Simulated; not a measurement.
**MgTe (F-43m): least direct gap against volume**

The cell of MgTe (F-43m) is scaled evenly and the response computed anew at each volume, on one mesh.

The structure is cubic, space group F-43m (No. 216). The conventional cell has a = 6.464 Å, b = 6.464 Å, c = 6.464 Å, α = 90.00°, β = 90.00°, γ = 90.00°. Around Te on site d lie 4 Mg at 2.80 Å. Mg on site a is surrounded by 4 Te at 2.80 Å.

Method: PBE, independent particles, k-mesh 6×6×6 with interpolation inside its cells, Gaussian parameter 0.1 eV.

Launch of the response step: `dft run input.yaml --threads 4 --pin off --max-ram 8192MiB --backend cpu --events-out ev --progress --plain --runs-dir out`. The series took 95 s in all, on 4 threads of AMD EPYC (Zen 3) (shared host).

```
V/V₀  V (Å³, primitive cell)  least direct gap (eV)
0.94                   63.47                  2.702
0.96                   64.82                  2.605
0.98                   66.17                      ?
1.00                   67.52                  2.420
1.02                   68.87                  2.333
1.04                   70.22                  2.249
1.06                   71.57                  2.168
```

For small changes the quantity should be close to linear in ln V.

Working, on the rows shown:

| x = ln(V/V₀) | y = least direct gap |
| --- | --- |
| -0.0618754 | 2.702 |
| -0.040822 | 2.605 |
| 0 | 2.42 |
| 0.0198026 | 2.333 |
| 0.0392207 | 2.249 |
| 0.0582689 | 2.168 |

Means: x̄ = 0.0024325, ȳ = 2.4128. Σ(x − x̄)(y − ȳ) = -0.04801, Σ(x − x̄)² = 0.01079. Slope = -0.04801 / 0.01079 = -4.451; intercept = ȳ − slope · x̄ = 2.4237. The line misses the rows shown by at most 0.0037 eV.

Predict the last column of the withheld row from the fit.

At x = -0.020203 the line gives y = 2.5136 eV. The run gave 2.511 eV, so the interpolation is off by 0.0026 eV, 0.5 % of the range in the table.

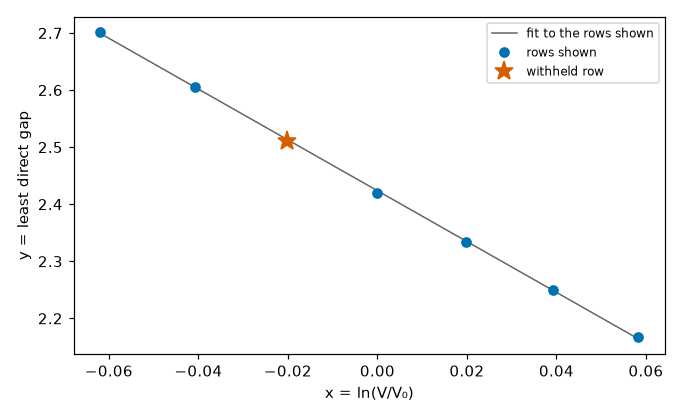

Between the rows on either side of x = 0 the slope is (2.333 − 2.511) / (0.019803 − (-0.020203)) = -4.449. That is a volume deformation potential of -4.4 eV: the least direct gap on this mesh widens by 44 meV for each per cent of compression. PBE gaps are as a rule too small. Spin-orbit coupling is left out.

[Logs are printed without paths, hosts, clocks, repeated set-up lines and the standing remarks that a program may print on its own settings, such as how far it seeks lower states.]
